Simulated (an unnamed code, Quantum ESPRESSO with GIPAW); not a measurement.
# How the field shapes the ¹⁷O line of KH₂PO₄

KH₂PO₄ in the orthorhombic space group C222₁. GIPAW with PBEsol, as programmed for Quantum ESPRESSO, gave the shielding tensors, after the atoms had been relaxed in the given cell. The field gradients at the nuclei come from a PBEsol calculation by the unnamed code on the same atoms. ¹⁷O has spin 5/2. Drawn is its central transition under fast spinning, to second order in the quadrupolar coupling, with 2.6 ppm of broadening; dotted lines mark the isotropic shifts.

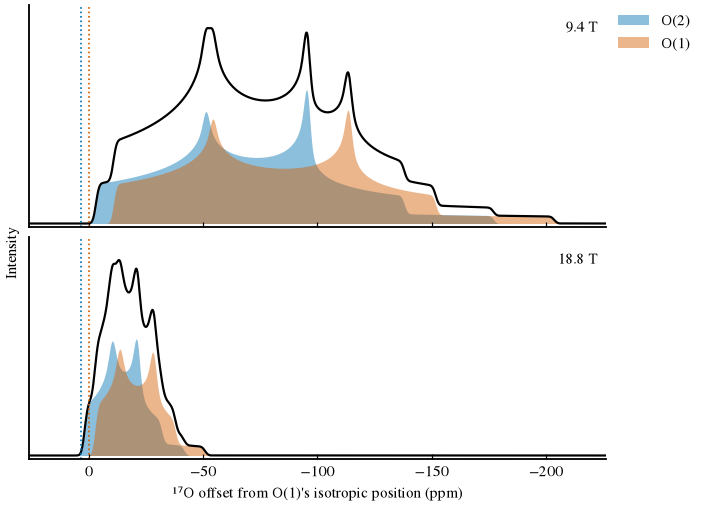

| site | neighbours | atoms in the computed cell | offset (ppm) | C_Q (MHz) | η |
| --- | --- | --- | --- | --- | --- |
| O(2) | one H, one P and three K at 1.20 to 3.37 Å | 4 | 3.4 | 5.84 | 0.48 |
| O(1) | one H, one P and two K at 1.20 to 2.97 Å | 4 | 0.0 | 6.25 | 0.38 |

Each site gives one such line: its steps and horns come from crystallites in all orientations, not from several sites. The second-order effect pulls the line to the right of its isotropic position, the centre of gravity of O(1) by 83.4 ppm at 9.4 T and by 20.9 ppm at 18.8 T. In ppm it falls with the square of the field, so the line also narrows by the same factor, 4.0. NMR of KH₂PO₄ has been measured on another structure (I4̄2d).

Measured cost of this study's runs, whether or not they are used above (PBEsol, KPH2O4, 16 atoms, k-mesh 3×3×4), on shared hosts:

| program | run | cutoff | hardware | wall time |
| --- | --- | --- | --- | --- |
| unnamed code | SCF and fields at the nuclei | 420 eV | 4 threads of Arm Neoverse V2 | 2.2 s |

Each time is that of one step. Some steps read the files of earlier runs, which need not all be listed here.

[This study's Quantum ESPRESSO runs used a patched development version (8.0dev).]
